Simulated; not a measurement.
# C₂H₆AlF: one molecule under many settings

How do the results and run time of C₂H₆AlF respond when the settings are drawn wide?

Computed with an electronic-structure code, Gaussian basis. Level: the settings change from run to run.

### Step 1. The molecule

An earlier PBE0-D4 in a triple-zeta def2 set relaxation fixed the geometry.

SMILES `C[CH](F)[AlH2]`, 10 atoms, charge 0, spin multiplicity 1.

Atoms are counted from 1 here; the program's logs count them from 0.

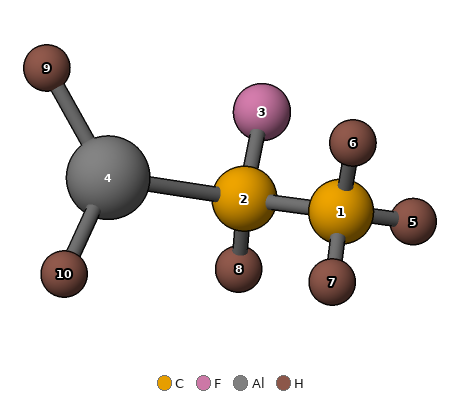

The structure; carbon amber, fluorine pink, aluminium grey, hydrogen brown; atoms are numbered from 1 in the order of the file.

### Step 2. PBE/ANO-RCC-VTZP

Options: a point charge of 0.50 e beside it.

The input, in.yaml:

```yaml
crystal:
  periodic: [false, false, false]
  atoms:
    - {symbol: C, position_ang: [-0.591600, 0.047635, -1.159837]}
    - {symbol: C, position_ang: [-0.063034, -0.642810, 0.081055]}
    - {symbol: F, position_ang: [-1.141684, -1.267762, 0.739571]}
    - {symbol: Al, position_ang: [0.891340, 0.549237, 1.358388]}
    - {symbol: H, position_ang: [-1.116276, -0.661046, -1.807583]}
    - {symbol: H, position_ang: [-1.288687, 0.853034, -0.913537]}
    - {symbol: H, position_ang: [0.236199, 0.478130, -1.731334]}
    - {symbol: H, position_ang: [0.604338, -1.456773, -0.237403]}
    - {symbol: H, position_ang: [0.281052, 0.865445, 2.785454]}
    - {symbol: H, position_ang: [2.271455, 1.183710, 0.888327]}
basis:
  gaussian: {orbitals: ANO-RCC-VTZP, point_charges: [{charge: 0.50, position_ang: [5.067, 0.494, 0.835]}]}
hamiltonian: {xc: {name: PBE}}
```

Started as:

```sh
dft run in.yaml --threads 2 --pin off --events-out ev --progress --plain --max-ram 4352MiB
```

The log of the run:

```text
Functional definition: PBE
  name "PBE"
  cite "Perdew, Burke & Ernzerhof, Phys. Rev. Lett. 77, 3865 (1996) doi:10.1103/PhysRevLett.77.3865"
  parent pbe
  parameter kappa = 0.804
  parameter beta = 0.06672455060314922
  exchange = pbe_x(kappa = kappa, mu = beta*pi^2/3)
  correlation = pbe_c(beta = beta)
1356 factors; their error is unknown
mean field evaluation 1: about -11483.3866 eV, gradient 6.4e1 eV
mean field evaluation 2: about -11442.6191 eV, gradient 1.3e2 eV
mean field evaluation 4: about -11493.0052 eV, gradient 9.9e0 eV
mean field evaluation 8: about -11493.2273 eV, gradient 7.1e-2 eV
mean field evaluation 16: about -11493.1991 eV, gradient 2.8e-5 eV
mean field -11493.19911742 eV, -422.3672771952 hartree, gradient 2.8e-5 eV, S^2 0.000000; 0 other end points of the search recorded, 0 dependent functions left out
reference -11493.19918977 eV, -422.3672798538 hartree; 20, 20 occupied and 188, 188 virtual orbitals, 1356 factors
Total energy: -11493.19918977 eV, -422.3672798538 hartree
Relativity: scalar
```

Wall time 4.9 s (2 threads of Arm Neoverse V1, shared host).

### Step 3. B97/aug-cc-pVTZ

Set apart from the defaults: atoms shaken by 0.03 Å.

The input, in.yaml:

```yaml
crystal:
  periodic: [false, false, false]
  atoms:
    - {symbol: C, position_ang: [-0.616859, -0.001120, -1.168674]}
    - {symbol: C, position_ang: [-0.049576, -0.693889, 0.073559]}
    - {symbol: F, position_ang: [-1.148182, -1.283910, 0.731255]}
    - {symbol: Al, position_ang: [0.898864, 0.552873, 1.364998]}
    - {symbol: H, position_ang: [-1.157826, -0.702186, -1.737903]}
    - {symbol: H, position_ang: [-1.232140, 0.889308, -0.935735]}
    - {symbol: H, position_ang: [0.243876, 0.498626, -1.700529]}
    - {symbol: H, position_ang: [0.598594, -1.484764, -0.268749]}
    - {symbol: H, position_ang: [0.228978, 0.905385, 2.759835]}
    - {symbol: H, position_ang: [2.306160, 1.212087, 0.898302]}
basis:
  gaussian: {orbitals: aug-cc-pVTZ}
hamiltonian: {xc: {name: B97}}
```

Launched as before.

The log of the run:

```text
Functional definition: B97
  name "B97"
  cite "Becke, J. Chem. Phys. 107, 8554 (1997) doi:10.1063/1.475007"
  parameter cx = 0.1943
  parameter cx0 = 0.8094
  parameter cx1 = 0.5073
  parameter cx2 = 0.7481
  parameter css0 = 0.1737
  parameter css1 = 2.3487
  parameter css2 = -2.4868
  parameter cos0 = 0.9454
  parameter cos1 = 0.7471
  parameter cos2 = -4.5961
  exchange = spin_sum(e_x_unif_s*poly(b97_u_x, cx0, cx1, cx2)) + cx*exact_x
  correlation = spin_sum(e_c_pw_same_spin*poly(b97_u_same, css0, css1, css2))
      + integral(e_c_pw_opposite_spin*poly(b97_u_opposite, cos0, cos1, cos2))
1339 factors; their error is unknown
mean field evaluation 1: about -11476.5426 eV, gradient 5.8e1 eV
mean field evaluation 2: about -11468.6131 eV, gradient 7.7e1 eV
mean field evaluation 4: about -11484.3513 eV, gradient 3.8e0 eV
mean field evaluation 8: about -11484.3800 eV, gradient 1.6e-1 eV
mean field evaluation 16: about -11484.3733 eV, gradient 4.7e-5 eV
mean field -11484.37328578 eV, -422.0429338645 hartree, gradient 4.7e-5 eV, S^2 0.000000; 0 other end points of the search recorded, 0 dependent functions left out
reference -11484.37332742 eV, -422.0429353950 hartree; 20, 20 occupied and 306, 306 virtual orbitals, 1339 factors
Total energy: -11484.37332742 eV, -422.0429353950 hartree
```

It took 14 s on 2 threads of Arm Neoverse V1, shared host; peak memory 0.75 GiB.

### Step 4. CAM-B3LYP/cc-pVTZ-DK

This run has density fitting with def2-universal-jkfit.

The input, in.yaml:

```yaml
crystal:
  periodic: [false, false, false]
  atoms:
    - {symbol: C, position_ang: [-0.591600, 0.047635, -1.159837]}
    - {symbol: C, position_ang: [-0.063034, -0.642810, 0.081055]}
    - {symbol: F, position_ang: [-1.141684, -1.267762, 0.739571]}
    - {symbol: Al, position_ang: [0.891340, 0.549237, 1.358388]}
    - {symbol: H, position_ang: [-1.116276, -0.661046, -1.807583]}
    - {symbol: H, position_ang: [-1.288687, 0.853034, -0.913537]}
    - {symbol: H, position_ang: [0.236199, 0.478130, -1.731334]}
    - {symbol: H, position_ang: [0.604338, -1.456773, -0.237403]}
    - {symbol: H, position_ang: [0.281052, 0.865445, 2.785454]}
    - {symbol: H, position_ang: [2.271455, 1.183710, 0.888327]}
basis:
  gaussian: {orbitals: cc-pVTZ-DK, fitting: {mean_field: def2-universal-jkfit}}
hamiltonian: {xc: {name: CAM-B3LYP}}
output: {forces: true}
```

Same command.

The log of the run:

```text
Functional definition: CAM-B3LYP
  name "CAM-B3LYP"
  cite "Yanai, Tew & Handy, Chem. Phys. Lett. 393, 51 (2004) doi:10.1016/j.cplett.2004.06.011"
  cite "Iikura, Tsuneda, Yanai & Hirao, J. Chem. Phys. 115, 3540 (2001) doi:10.1063/1.1383587"
  cite "Becke, Phys. Rev. A 38, 3098 (1988) doi:10.1103/PhysRevA.38.3098"
  cite "Lee, Yang & Parr, Phys. Rev. B 37, 785 (1988) doi:10.1103/PhysRevB.37.785"
  cite "Vosko, Wilk & Nusair, Can. J. Phys. 58, 1200 (1980) doi:10.1139/p80-159"
  parameter alpha = 0.19
  parameter beta = 0.46
  parameter omega = 0.33/bohr
  parameter ac = 0.81
  # Exact exchange under (alpha + beta erf(omega r))/r, Becke's under what is left of 1/r.
  exchange = (1 - alpha - beta)*b88_x + beta*b88_x_sr(omega) + alpha*exact_x + beta*exact_x_lr(omega)
  correlation = (1 - ac)*vwn5_c + ac*lyp_c
463 factors; integrals over basis functions are off by at most 1.2e0 eV
463 factors; integrals over basis functions are off by at most 1.8e-5 eV
mean field evaluation 1: about -11496.2639 eV, gradient 4.4e1 eV
mean field evaluation 2: about -11496.9719 eV, gradient 4.1e1 eV
mean field evaluation 4: about -11500.3470 eV, gradient 1.7e0 eV
mean field evaluation 8: about -11500.3543 eV, gradient 3.2e-2 eV
mean field -11500.35427736 eV, -422.6302244728 hartree, gradient 2.4e-5 eV, S^2 0.000000; 0 other end points of the search recorded, 0 dependent functions left out
the calculation of the forces begins
reference -11500.35441792 eV, -422.6302296382 hartree; 20, 20 occupied and 188, 188 virtual orbitals, 463 factors
Total energy: -11500.35441792 eV, -422.6302296382 hartree
Relativity: scalar
Atom 0 at    -0.591600     0.047635    -1.159837 Å, force    -0.057383     0.024746    -0.117636 eV/Å
Atom 1 at    -0.063034    -0.642810     0.081055 Å, force     0.253339     0.010783    -0.048422 eV/Å
Atom 2 at    -1.141684    -1.267762     0.739571 Å, force    -0.087706    -0.027674     0.050023 eV/Å
Atom 3 at     0.891340     0.549237     1.358388 Å, force     0.002800     0.013164     0.048855 eV/Å
Atom 4 at    -1.116276    -0.661046    -1.807583 Å, force     0.046548     0.070650     0.069813 eV/Å
Atom 5 at    -1.288687     0.853034    -0.913537 Å, force     0.060115    -0.076814    -0.017954 eV/Å
Atom 6 at     0.236199     0.478130    -1.731334 Å, force    -0.078476    -0.037626     0.046193 eV/Å
Atom 7 at     0.604338    -1.456773    -0.237403 Å, force    -0.090811     0.086719     0.032931 eV/Å
Atom 8 at     0.281052     0.865445     2.785454 Å, force     0.046255    -0.022098    -0.099957 eV/Å
Atom 9 at     2.271455     1.183710     0.888327 Å, force    -0.094682    -0.041850     0.036154 eV/Å
Dipole moment:     0.228554     0.118089    -0.223449 e Å
```

Run time: 3.8 s. Hardware: 2 threads of Arm Neoverse V1, shared host.

Largest force 0.258 eV/Å, dipole 1.64 D.

### Step 5. RPA/pcseg-2

This run has multiplicity 3, restricted open-shell orbitals.

in.yaml: that of step 4 with these lines changed.

```diff
@@ -14,4 +14,5 @@
 basis:
-  gaussian: {orbitals: cc-pVTZ-DK, fitting: {mean_field: def2-universal-jkfit}}
-hamiltonian: {xc: {name: CAM-B3LYP}}
-output: {forces: true}
+  gaussian: {orbitals: pcseg-2}
+magnetization: {spin_polarized: false, initial_magnetization: 2}
+hamiltonian: {xc: {name: r2SCAN}}
+correlation: {method: rpa}
```

Same command.

The log of the run:

```text
Functional definition: r2SCAN
  name "r2SCAN"
  cite "Furness, Kaplan, Ning, Perdew & Sun, J. Phys. Chem. Lett. 11, 8208 (2020) doi:10.1021/acs.jpclett.0c02405"
  cite "Furness, Kaplan, Ning, Perdew & Sun, J. Phys. Chem. Lett. 11, 9248 (2020) doi:10.1021/acs.jpclett.0c03077"
  parent r2scan
  parameter k0 = 0.174
  parameter k1 = 0.065
  parameter a1 = 4.9479
  exchange = r2scan_x(k0 = k0, k1 = k1, a1 = a1)
  correlation = r2scan_c
1230 factors; integrals over basis functions are off by at most 8.1e-4 eV
mean field evaluation 1: about -11468.7686 eV, gradient 6.3e1 eV
mean field evaluation 2: about -11468.7651 eV, gradient 6.3e1 eV
mean field evaluation 4: about -11476.7440 eV, gradient 2.4e1 eV
mean field evaluation 8: about -11477.5742 eV, gradient 1.8e1 eV
mean field evaluation 16: about -11479.7299 eV, gradient 1.5e-1 eV
mean field evaluation 32: about -11479.7296 eV, gradient 2.0e-1 eV
mean field evaluation 64: about -11479.7260 eV, gradient 2.2e-1 eV
mean field evaluation 96: about -11477.1191 eV, gradient 5.2e0 eV
mean field -11479.73032467 eV, -421.8723081911 hartree, gradient 3.0e-6 eV, S^2 2.000000; 7 other end points of the search recorded, 0 dependent functions left out
mean field evaluation 128: about -11440.4762 eV, gradient 2.7e-1 eV
8 core orbitals not correlated: weight in the atoms' cores, before any rotation towards them, 1.000 or more for the frozen orbitals, at most 0.000 for the correlated occupied ones
reference -11439.86795974 eV, -420.4073932996 hartree; 13, 11 occupied and 187, 189 virtual orbitals, 1230 factors
Total energy: -11469.65848331 eV, -421.5021748479 hartree
```

It took 56 s on 2 threads of Arm Neoverse V1, shared host; peak memory 0.68 GiB.

### Step 6. SPW92/cc-pVDZ

Options: high accuracy.

in.yaml: that of step 5 with these lines changed.

```diff
@@ -14,5 +14,5 @@
 basis:
-  gaussian: {orbitals: pcseg-2}
-magnetization: {spin_polarized: false, initial_magnetization: 2}
-hamiltonian: {xc: {name: r2SCAN}}
-correlation: {method: rpa}
+  gaussian: {orbitals: cc-pVDZ}
+hamiltonian: {xc: {name: SPW92}}
+accuracy: high
+output: {forces: true}
```

The command is unchanged.

The log of the run:

```text
Functional definition: SPW92
  name "SPW92"
  cite "Dirac, Proc. Camb. Phil. Soc. 26, 376 (1930) doi:10.1017/S0305004100016108"
  cite "Slater, Phys. Rev. 81, 385 (1951) doi:10.1103/PhysRev.81.385"
  cite "Perdew & Wang, Phys. Rev. B 45, 13244 (1992) doi:10.1103/PhysRevB.45.13244"
  exchange = slater_x
  correlation = pw_c
2149 factors; integrals over basis functions are off by at most 3.8e-9 eV
mean field evaluation 1: about -11409.2234 eV, gradient 5.6e1 eV
mean field evaluation 2: about -11381.5733 eV, gradient 1.1e2 eV
mean field evaluation 4: about -11417.2809 eV, gradient 8.3e0 eV
mean field evaluation 8: about -11417.4357 eV, gradient 7.8e-1 eV
mean field evaluation 16: about -11417.4367 eV, gradient 4.0e-5 eV
mean field -11417.43674410 eV, -419.5830613292 hartree, gradient 1.8e-8 eV, S^2 0.000000; 0 other end points of the search recorded, 0 dependent functions left out
the calculation of the forces begins
reference -11417.43674820 eV, -419.5830614797 hartree; 20, 20 occupied and 70, 70 virtual orbitals, 2149 factors
Total energy: -11417.43674820 eV, -419.5830614797 hartree
Atom 0 at    -0.591600     0.047635    -1.159837 Å, force     0.332767    -0.298024     0.673381 eV/Å
Atom 1 at    -0.063034    -0.642810     0.081055 Å, force    -0.663691     0.311487     0.122607 eV/Å
Atom 2 at    -1.141684    -1.267762     0.739571 Å, force     0.115286     0.144559    -0.008699 eV/Å
Atom 3 at     0.891340     0.549237     1.358388 Å, force    -0.154968    -0.178295    -0.210716 eV/Å
Atom 4 at    -1.116276    -0.661046    -1.807583 Å, force    -0.313249    -0.426130    -0.357813 eV/Å
Atom 5 at    -1.288687     0.853034    -0.913537 Å, force    -0.403922     0.467263     0.143580 eV/Å
Atom 6 at     0.236199     0.478130    -1.731334 Å, force     0.465551     0.256913    -0.347549 eV/Å
Atom 7 at     0.604338    -1.456773    -0.237403 Å, force     0.482546    -0.449156    -0.202172 eV/Å
Atom 8 at     0.281052     0.865445     2.785454 Å, force    -0.123428     0.043602     0.257330 eV/Å
Atom 9 at     2.271455     1.183710     0.888327 Å, force     0.263109     0.127781    -0.069948 eV/Å
Dipole moment:     0.174511     0.084020    -0.225842 e Å
```

Wall time 3.8 s (2 threads of Arm Neoverse V1, shared host).

Largest force 0.808 eV/Å, dipole 1.43 D.

[end of part 1 of 2]
